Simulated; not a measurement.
# Ca vacancy in CaLa₂S₄: how the atoms around it move

A Ca vacancy in CaLa₂S₄, a crystal with space group I4̄2d: neutral, in a supercell of 55 atoms whose total spin moment was set to 2 μB. The atoms were relaxed with PBEsol.

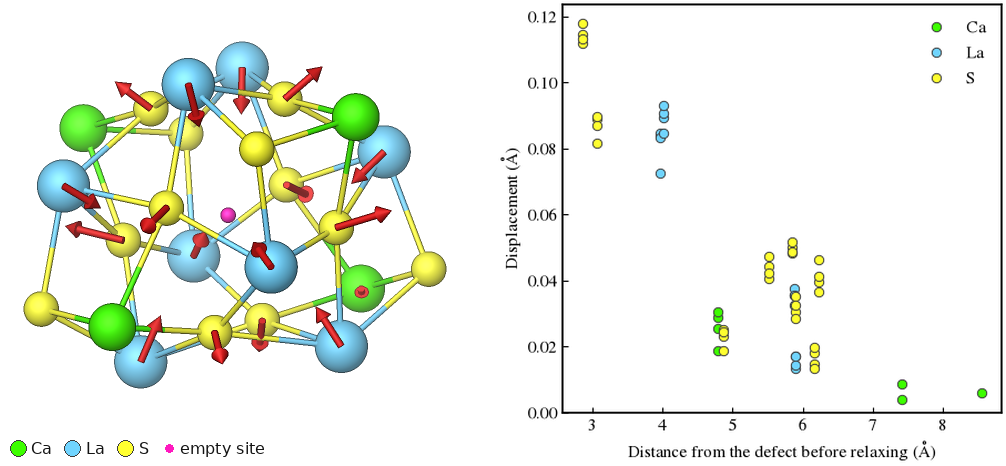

Left: the surroundings of the defect before relaxing, with arrows 13 times as long as the displacements. Right: how far each atom moves.

The nearest neighbours of the empty site are eight S. Their distance from it grows from 2.96 to 3.05 Å on average. The largest displacement is 0.12 Å; beyond 6.0 Å, half the shortest distance between a defect and its periodic image, no atom moves by more than 0.05 Å.

Run time: 3 min on 4 threads of Arm Neoverse V2, shared host (relaxation of atoms, PBEsol, spin-polarised, Ca7La16S32, 55 atoms, k-mesh 1×1×1, cutoff 420 eV).
